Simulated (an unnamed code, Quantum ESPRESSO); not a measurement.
Consider LiH, space group Fm-3m.

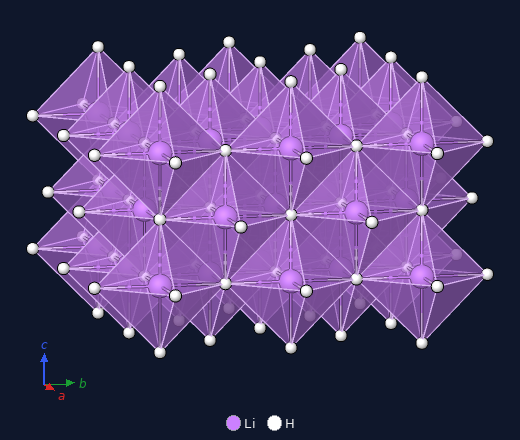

The structure (lithium purple, hydrogen white). 2×2×1 conventional cells are drawn. Some periodic images of atoms are drawn too.

```
Li H
1.0
    -1.95465    0.00000    1.95465
     0.00000    1.95465    1.95465
    -1.95465    1.95465    0.00000
Li H
1 1
Direct
  0.00000 0.00000 0.00000
  0.50000 0.50000 0.50000
```

Method: DFT LDA, scalar-relativistic, plane waves, PseudoDojo norm-conserving pseudopotentials (Quantum ESPRESSO 8.0 development, patched). Settings: cutoff 74 Ry, 12×12×12 k-mesh, fixed occupations, response threshold 1.00e-18, field response on, Raman on, q point (0, 0, 0).

The database entry behind the starting cell differs from later determinations by our own check (the deuteride, about 0.2 % short), so it need not match the best structure at ambient conditions.

**Question.** Give the Born charge (rows field, columns displacement), before the sum rule at this level of theory.

Neutrality makes the Born charges add up to zero. The most electronegative element, H, alone carries negative charge. Mean Born charge (rows field, columns displacement), before the sum rule: Li1 1.03, H2 -1.03 e.

Born charge (rows field, columns displacement), before the sum rule (e), principal values of the symmetric part by kind of site:

```tsv
atom	atoms with these values	low	middle	high	mean
Li1	1	1.03	1.03	1.03	1.03
H2	1	-1.03	-1.03	-1.03	-1.03
```

In full for Li1:

```
1.03 0.00 0.00
0.00 1.03 0.00
0.00 0.00 1.03
```

Wall times in the study that this comes from, which may hold more runs than are used here (LDA, LiH, 2 atoms, k-mesh 12×12×12, cutoff 74 Ry), all on 4 MPI ranks of Arm Neoverse V1, shared host:

| program | run | wall time |
| --- | --- | --- |
| Quantum ESPRESSO's pw.x | SCF | 1.9 s |
| Quantum ESPRESSO's ph.x | phonons by linear response | 40 s |

Each time is that of one step. Some steps read the files of earlier runs, which need not all be listed here.

[Host names and launcher messages were left out of these logs when they were recorded.]

[Logs are printed without paths, hosts, clocks, repeated set-up lines and the standing remarks that a program may print on its own settings, such as how far it seeks lower states.]

[Hosts, paths, dates, database ids (printed as entryN), source tags and the programs' standing remarks are cut or masked in the printed files.]
